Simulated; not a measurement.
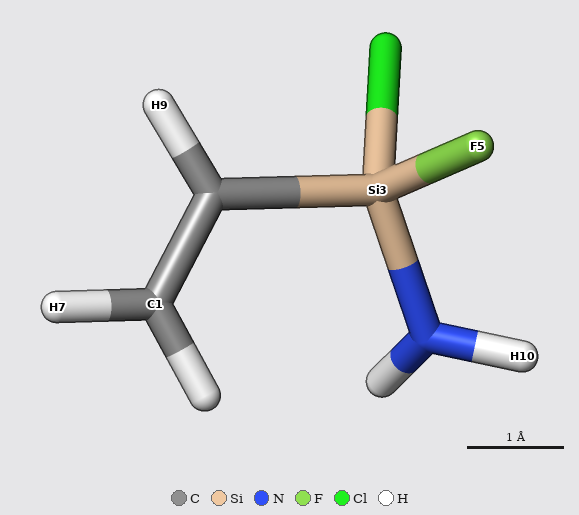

Figure 1. The input geometry (stick view, seen at a tilt; atoms are numbered from 1 in the order of the input). Bond lengths as drawn: Cl–Si 2.06 Å, C–C 1.33 Å, C–H 1.09 Å, C–Si 1.84 Å, F–Si 1.59 Å, H–N 1.01 Å and N–Si 1.69 Å.

# Molecular dynamics of C$_{2}$H$_{5}$ClFNSi (part 1 of 2)

The run: molecular dynamics of C$_{2}$H$_{5}$ClFNSi, SMILES C=C[Si](N)(F)Cl. Method and program: RKS revPBE/6-31G*.

The geometry comes from this level: PBE0-D4/def2-TZVP. Figures and captions count atoms from 1; the log counts them from 0 in places.

### Log
```
Functional definition: revPBE
  name "revPBE"
  cite "Zhang & Yang, Phys. Rev. Lett. 80, 890 (1998) doi:10.1103/PhysRevLett.80.890"
  cite "Perdew, Burke & Ernzerhof, Phys. Rev. Lett. 77, 3865 (1996) doi:10.1103/PhysRevLett.77.3865"
  parameter kappa = 1.245
  parameter beta = 0.06672455060314922
  exchange = pbe_x(kappa = kappa, mu = beta*pi^2/3)
  correlation = pbe_c(beta = beta)
1287 factors; their error is unknown
mean field evaluation 1: about -26746.9162 eV, gradient 7.6e1 eV
mean field evaluation 2: about -26725.4377 eV, gradient 1.2e2 eV
mean field evaluation 4: about -26758.8458 eV, gradient 7.2e0 eV
mean field evaluation 8: about -26758.9654 eV, gradient 3.1e-1 eV
mean field evaluation 16: about -26758.8758 eV, gradient 2.0e-3 eV
mean field -26758.87576406 eV, -983.3705465118 hartree, gradient 2.4e-5 eV, S^2 0.000000; 0 other end points of the search recorded, 0 dependent functions left out
the calculation of the forces begins
reference -26758.87580464 eV, -983.3705480031 hartree; 32, 32 occupied and 76, 76 virtual orbitals, 1287 factors
md step     0: t =     0.00 fs  T =   500.0 K  F+E_penalty+E_count = -26758.87576406 eV  E_kin = 0.581670 eV  conserved = -26758.29409406 eV  (30 SCF iters)
these checks for a lower state are left out or cut short: starts, cluster_reference, orbital_swaps, neighbouring_geometries, increment
1287 factors; their error is unknown
mean field -26758.86093284 eV, -983.3700014746 hartree, gradient 1.8e-5 eV, S^2 0.000000; 0 other end points of the search recorded, 0 dependent functions left out
[... from here on the field's lines of each further geometry are left out, up to the last ...]
md step     1: t =     0.50 fs  T =   487.4 K  F+E_penalty+E_count = -26758.86093284 eV  E_kin = 0.566981 eV  conserved = -26758.29395191 eV  (32 SCF iters)
md step     2: t =     1.00 fs  T =   462.3 K  F+E_penalty+E_count = -26758.83148543 eV  E_kin = 0.537850 eV  conserved = -26758.29363567 eV  (32 SCF iters)
md step     3: t =     1.50 fs  T =   429.0 K  F+E_penalty+E_count = -26758.79238658 eV  E_kin = 0.499108 eV  conserved = -26758.29327873 eV  (32 SCF iters)
md step     4: t =     2.00 fs  T =   392.2 K  F+E_penalty+E_count = -26758.74929979 eV  E_kin = 0.456318 eV  conserved = -26758.29298181 eV  (32 SCF iters)
md step     5: t =     2.50 fs  T =   356.1 K  F+E_penalty+E_count = -26758.70703351 eV  E_kin = 0.414256 eV  conserved = -26758.29277741 eV  (32 SCF iters)
md step     6: t =     3.00 fs  T =   323.5 K  F+E_penalty+E_count = -26758.66898095 eV  E_kin = 0.376332 eV  conserved = -26758.29264861 eV  (32 SCF iters)
md step     7: t =     3.50 fs  T =   296.3 K  F+E_penalty+E_count = -26758.63731896 eV  E_kin = 0.344751 eV  conserved = -26758.29256805 eV  (32 SCF iters)
md step     8: t =     4.00 fs  T =   275.8 K  F+E_penalty+E_count = -26758.61338766 eV  E_kin = 0.320859 eV  conserved = -26758.29252821 eV  (32 SCF iters)
md step     9: t =     4.50 fs  T =   262.4 K  F+E_penalty+E_count = -26758.59781381 eV  E_kin = 0.305270 eV  conserved = -26758.29254336 eV  (32 SCF iters)
md step    10: t =     5.00 fs  T =   255.9 K  F+E_penalty+E_count = -26758.59032882 eV  E_kin = 0.297696 eV  conserved = -26758.29263232 eV  (32 SCF iters)
md step    11: t =     5.50 fs  T =   255.1 K  F+E_penalty+E_count = -26758.58953258 eV  E_kin = 0.296738 eV  conserved = -26758.29279431 eV  (32 SCF iters)
md step    12: t =     6.00 fs  T =   257.8 K  F+E_penalty+E_count = -26758.59295679 eV  E_kin = 0.299964 eV  conserved = -26758.29299281 eV  (32 SCF iters)
md step    13: t =     6.50 fs  T =   261.8 K  F+E_penalty+E_count = -26758.59767403 eV  E_kin = 0.304520 eV  conserved = -26758.29315402 eV  (32 SCF iters)
md step    14: t =     7.00 fs  T =   265.0 K  F+E_penalty+E_count = -26758.60144443 eV  E_kin = 0.308254 eV  conserved = -26758.29319051 eV  (32 SCF iters)
md step    15: t =     7.50 fs  T =   267.3 K  F+E_penalty+E_count = -26758.60401337 eV  E_kin = 0.310963 eV  conserved = -26758.29304996 eV  (32 SCF iters)
md step    16: t =     8.00 fs  T =   270.8 K  F+E_penalty+E_count = -26758.60781164 eV  E_kin = 0.315041 eV  conserved = -26758.29277100 eV  (32 SCF iters)
md step    17: t =     8.50 fs  T =   279.2 K  F+E_penalty+E_count = -26758.61726172 eV  E_kin = 0.324763 eV  conserved = -26758.29249840 eV  (32 SCF iters)
md step    18: t =     9.00 fs  T =   295.8 K  F+E_penalty+E_count = -26758.63653292 eV  E_kin = 0.344115 eV  conserved = -26758.29241772 eV  (31 SCF iters)
md step    19: t =     9.50 fs  T =   321.6 K  F+E_penalty+E_count = -26758.66677518 eV  E_kin = 0.374147 eV  conserved = -26758.29262866 eV  (32 SCF iters)
the calculation of the forces begins
reference -26758.70469000 eV, -983.3642596559 hartree; 32, 32 occupied and 76, 76 virtual orbitals, 1287 factors
1287 factors; their error is unknown
mean field evaluation 192: about -26758.7943 eV, gradient 3.1e-1 eV
mean field -26758.70464926 eV, -983.3642581587 hartree, gradient 1.8e-5 eV, S^2 0.000000; 1 other end points of the search recorded, 0 dependent functions left out
the calculation of the forces begins
reference -26758.70469000 eV, -983.3642596559 hartree; 32, 32 occupied and 76, 76 virtual orbitals, 1287 factors
md step    20: t =    10.00 fs  T =   353.8 K  F+E_penalty+E_count = -26758.70464926 eV  E_kin = 0.411579 eV  conserved = -26758.29307003 eV  (31 SCF iters)
```

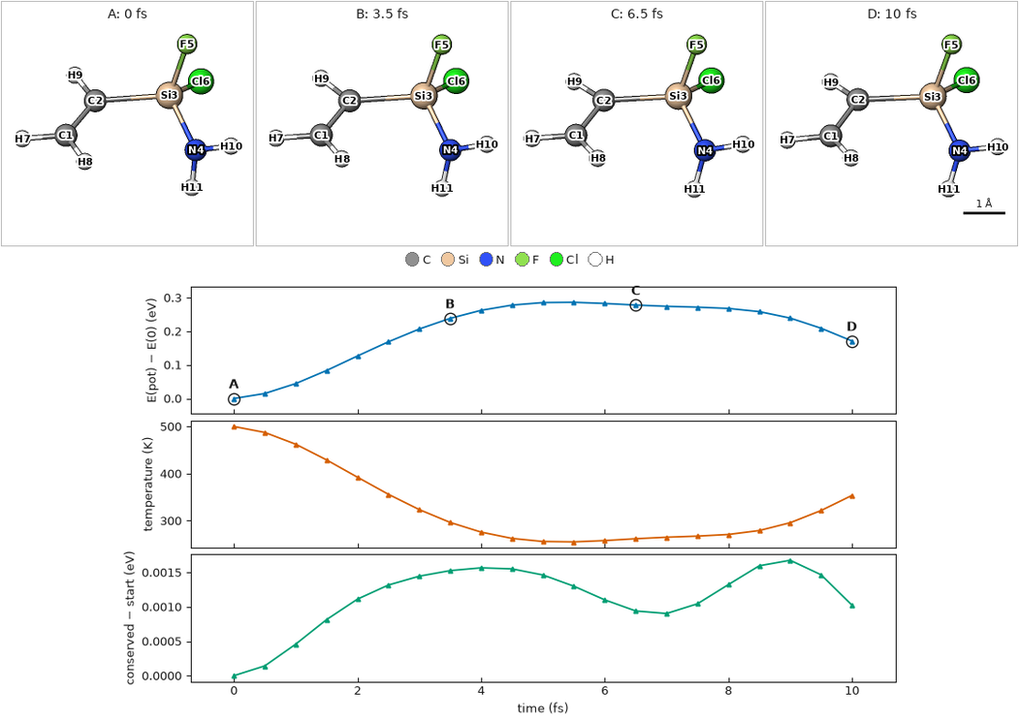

Figure 2. Frames of the molecular dynamics (ball-and-stick, seen at a tilt) above the curves, on which the letters mark them. The trajectory kept here has 21 frames over 10 fs. The temperature starts at 500 K, ranges from 255 to 500 K and averages 280 K over the second half. The potential energy ends 0.171 eV above its first value. The conserved quantity stays within 0.0017 eV. After an unweighted best fit of the last frame on the first, the root-mean-square displacement is 0.12 Å, and H11 has moved furthest (0.23 Å).

```
Total energy: -26758.70469000 eV, -983.3642596559 hartree
Atom 0 at    -1.101799    -1.265577     0.749924 Å, force     0.540079     0.707276     0.145366 eV/Å
Atom 1 at    -1.213991     0.046000     0.396539 Å, force     1.509771    -1.967931     0.076733 eV/Å
Atom 2 at     0.355671     0.886583    -0.150755 Å, force    -1.351487     0.931979    -0.702645 eV/Å
Atom 3 at     1.606611    -0.181985    -0.574411 Å, force    -0.381340     0.003734     0.550131 eV/Å
Atom 4 at     0.974843     1.843337     0.976325 Å, force     0.387342     0.476825     0.690067 eV/Å
Atom 5 at    -0.214608     2.280462    -1.671112 Å, force     0.153888    -0.364464     0.206550 eV/Å
Atom 6 at    -1.975382    -1.817705     1.071010 Å, force    -0.342274    -0.458900     0.089534 eV/Å
Atom 7 at    -0.131197    -1.761564     0.825961 Å, force     0.047776    -0.244000    -0.054515 eV/Å
Atom 8 at    -2.228291     0.330160     0.422349 Å, force    -1.276158     1.433254    -0.270085 eV/Å
Atom 9 at     2.529415     0.206721    -0.651908 Å, force     0.702385     0.080944    -0.158396 eV/Å
Atom 10 at     1.446251    -0.995053    -1.134569 Å, force     0.010018    -0.598717    -0.572741 eV/Å
Dipole moment:     0.118459    -0.732178     0.024406 e Å
```

### Trajectory as extended XYZ (Å, eV, eV/Å), 19 of the 21 frames kept, from step=0 to step=20
```
11
Properties=species:S:1:pos:R:3:forces:R:3 step=0 time_fs=0.0 energy=-26758.87576 temperature=500.0
C    -1.1337   -1.2496    0.7400    0.0148  -0.7672   0.2196
C    -1.1589    0.0337    0.3886   -0.1035   0.7401  -0.2375
Si    0.3541    0.9230   -0.1610   -0.5562  -0.3015  -0.2699
N     1.5886   -0.1535   -0.5946    0.2244  -0.4660   0.1487
F     0.9679    1.8424    0.9841    0.5362   0.7863   1.0202
Cl   -0.2109    2.2296   -1.6468   -0.2380   0.5019  -0.6102
H    -2.0283   -1.7781    1.0570   -0.3145  -0.2457   0.1322
H    -0.2108   -1.8219    0.7273    0.2947  -0.2459   0.0155
H    -2.1049    0.5697    0.4152   -0.3496   0.2030   0.0124
H     2.5474    0.1512   -0.5370    0.5408   0.1711   0.0005
H     1.4551   -0.8033   -1.3523   -0.0491  -0.3761  -0.4315
11
Properties=species:S:1:pos:R:3:forces:R:3 step=1 time_fs=0.5 energy=-26758.86093 temperature=487.4
C    -1.1323   -1.2472    0.7392   -0.2703  -1.0483   0.3861
C    -1.1587    0.0319    0.3895   -0.6265   1.1319  -0.2702
Si    0.3552    0.9210   -0.1599   -0.7026  -0.2238  -0.3657
N     1.5891   -0.1541   -0.5938    0.0290  -0.3878   0.2949
F     0.9675    1.8414    0.9823    0.5695   0.8256   1.0747
Cl   -0.2110    2.2320   -1.6479   -0.2112   0.4428  -0.5526
H    -2.0339   -1.7781    1.0601   -0.0613  -0.1380   0.0423
H    -0.2087   -1.8074    0.7310    0.4437  -0.4189   0.0282
H    -2.1321    0.5460    0.4223    0.1229   0.1223  -0.0508
H     2.5412    0.1593   -0.5376    0.7214   0.1772  -0.0335
H     1.4473   -0.8125   -1.3376   -0.0144  -0.4831  -0.5532
11
Properties=species:S:1:pos:R:3:forces:R:3 step=2 time_fs=1.0 energy=-26758.83148 temperature=462.3
C    -1.1310   -1.2450    0.7384   -0.5133  -1.3287   0.5438
C    -1.1586    0.0303    0.3903   -1.1348   1.4719  -0.2950
Si    0.3562    0.9189   -0.1589   -0.8390  -0.1434  -0.4573
N     1.5897   -0.1547   -0.5929   -0.0985  -0.3455   0.3772
F     0.9671    1.8404    0.9807    0.5988   0.8604   1.1231
Cl   -0.2112    2.2345   -1.6489   -0.1850   0.3847  -0.4958
H    -2.0396   -1.7785    1.0632    0.1863  -0.0353  -0.0452
H    -0.2055   -1.7938    0.7348    0.5540  -0.5634   0.0421
H    -2.1590    0.5227    0.4292    0.5786   0.0698  -0.1153
H     2.5367    0.1678   -0.5383    0.8199   0.1582  -0.0739
H     1.4396   -0.8230   -1.3241    0.0330  -0.5286  -0.6036
11
Properties=species:S:1:pos:R:3:forces:R:3 step=3 time_fs=1.5 energy=-26758.79239 temperature=429.0
C    -1.1298   -1.2431    0.7378   -0.6801  -1.5979   0.6840
C    -1.1587    0.0290    0.3911   -1.5919   1.7405  -0.3122
Si    0.3572    0.9169   -0.1578   -0.9650  -0.0615  -0.5433
N     1.5903   -0.1554   -0.5919   -0.1475  -0.3431   0.3909
F     0.9669    1.8396    0.9792    0.6240   0.8903   1.1648
Cl   -0.2113    2.2370   -1.6501   -0.1594   0.3280  -0.4402
H    -2.0449   -1.7790    1.0663    0.4087   0.0516  -0.1234
H    -0.2009   -1.7815    0.7386    0.6087  -0.6688   0.0563
H    -2.1845    0.4995    0.4358    0.9839   0.0555  -0.1786
H     2.5342    0.1767   -0.5392    0.8234   0.1083  -0.1197
H     1.4319   -0.8346   -1.3121    0.0952  -0.5029  -0.5788
11
Properties=species:S:1:pos:R:3:forces:R:3 step=4 time_fs=2.0 energy=-26758.74930 temperature=392.2
C    -1.1287   -1.2415    0.7372   -0.7479  -1.8452   0.8007
C    -1.1592    0.0281    0.3918   -1.9739   1.9272  -0.3219
Si    0.3581    0.9149   -0.1569   -1.0804   0.0210  -0.6226
N     1.5908   -0.1562   -0.5908   -0.1197  -0.3779   0.3421
F     0.9667    1.8389    0.9778    0.6448   0.9149   1.1995
Cl   -0.2115    2.2395   -1.6512   -0.1347   0.2730  -0.3861
H    -2.0492   -1.7793    1.0690    0.5917   0.1158  -0.1872
H    -0.1949   -1.7709    0.7426    0.5972  -0.7291   0.0694
H    -2.2077    0.4764    0.4420    1.3175   0.0809  -0.2383
H     2.5337    0.1858   -0.5404    0.7341   0.0273  -0.1686
H     1.4244   -0.8475   -1.3015    0.1713  -0.4079  -0.4870
11
Properties=species:S:1:pos:R:3:forces:R:3 step=6 time_fs=3.0 energy=-26758.66898 temperature=323.5
C    -1.1270   -1.2394    0.7367   -0.5621  -2.2248   0.9485
C    -1.1614    0.0274    0.3930   -2.4652   2.0430  -0.3196
Si    0.3596    0.9108   -0.1551   -1.2794   0.1825  -0.7568
N     1.5918   -0.1579   -0.5886    0.1056  -0.5202   0.1232
F     0.9665    1.8379    0.9755    0.6733   0.9470   1.2457
Cl   -0.2119    2.2447   -1.6536   -0.0879   0.1690  -0.2840
H    -2.0532   -1.7791    1.0730    0.8055   0.1607  -0.2599
H    -0.1788   -1.7549    0.7511    0.3780  -0.7179   0.0871
H    -2.2440    0.4310    0.4526    1.7321   0.2350  -0.3403
H     2.5375    0.2040   -0.5441    0.3529  -0.2043  -0.2626
H     1.4109   -0.8758   -1.2834    0.3473  -0.0701  -0.1814
11
Properties=species:S:1:pos:R:3:forces:R:3 step=7 time_fs=3.5 energy=-26758.63732 temperature=296.3
C    -1.1264   -1.2391    0.7367   -0.3260  -2.3304   0.9759
C    -1.1632    0.0277    0.3936   -2.5639   1.9745  -0.3080
Si    0.3601    0.9088   -0.1543   -1.3630   0.2593  -0.8099
N     1.5924   -0.1589   -0.5874    0.2584  -0.6028  -0.0064
F     0.9666    1.8376    0.9746    0.6807   0.9537   1.2565
Cl   -0.2121    2.2472   -1.6548   -0.0657   0.1203  -0.2362
H    -2.0525   -1.7784    1.0742    0.8281   0.1390  -0.2660
H    -0.1693   -1.7495    0.7556    0.1935  -0.6604   0.0898
H    -2.2561    0.4090    0.4567    1.8066   0.3521  -0.3801
H     2.5409    0.2125   -0.5469    0.1173  -0.3336  -0.3011
H     1.4053   -0.8905   -1.2752    0.4339   0.1283  -0.0145
```

Run time: the run behind this (11 atoms in its input) took 25 s (wall time) on 4 threads of Arm Neoverse V2. Launch command: `dft run in.yaml --threads 4 --pin off --events-out ev --progress --plain --max-ram 10444MiB`. The host was shared, and the program was a development build.
